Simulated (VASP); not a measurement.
# Counting the atoms in a cell of TiAl₂

TiAl₂ in the orthorhombic space group Cmmm, with a = 3.920 Å, b = 12.062 Å and c = 3.990 Å. Cell and atoms were relaxed with r²SCAN in VASP.

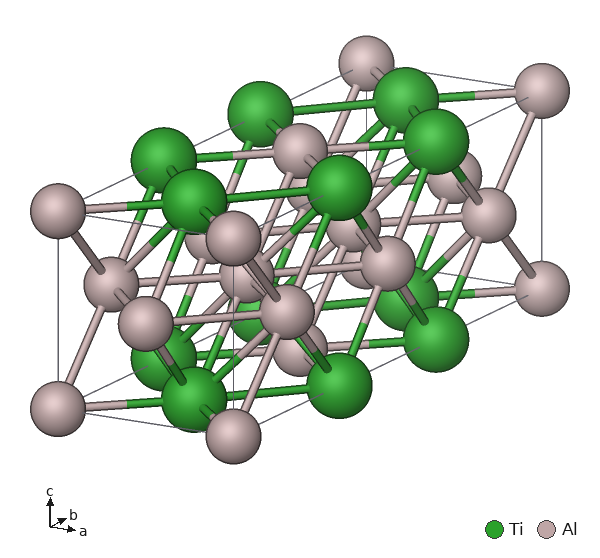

An atom on a face belongs half to this cell, one on an edge a quarter and one at a corner an eighth, since the neighbouring cells share it. That gives:

| element | place | drawn | share of each | atoms |
| --- | --- | --- | --- | --- |
| Ti | on an edge | 8 | 1/4 | 2 |
| Ti | on a face | 4 | 1/2 | 2 |
| Al | at a corner | 8 | 1/8 | 1 |
| Al | on a face | 10 | 1/2 | 5 |
| Al | inside | 2 | 1 | 2 |

So the cell holds 4 Ti and 8 Al, which is four formula units of TiAl₂.

Its volume is 188.67 Å³ and the atoms in it weigh 407.32 u, so the density is 407.32 × 1.6605 / 188.67 = 3.58 g/cm³.

The run (VASP, cell relaxation, r2SCAN, TiAl2, 6 atoms, k-mesh 5×5×5, cutoff 520 eV) took 11 min on 4 MPI ranks of AMD EPYC 7R43 (Zen 3), shared host.
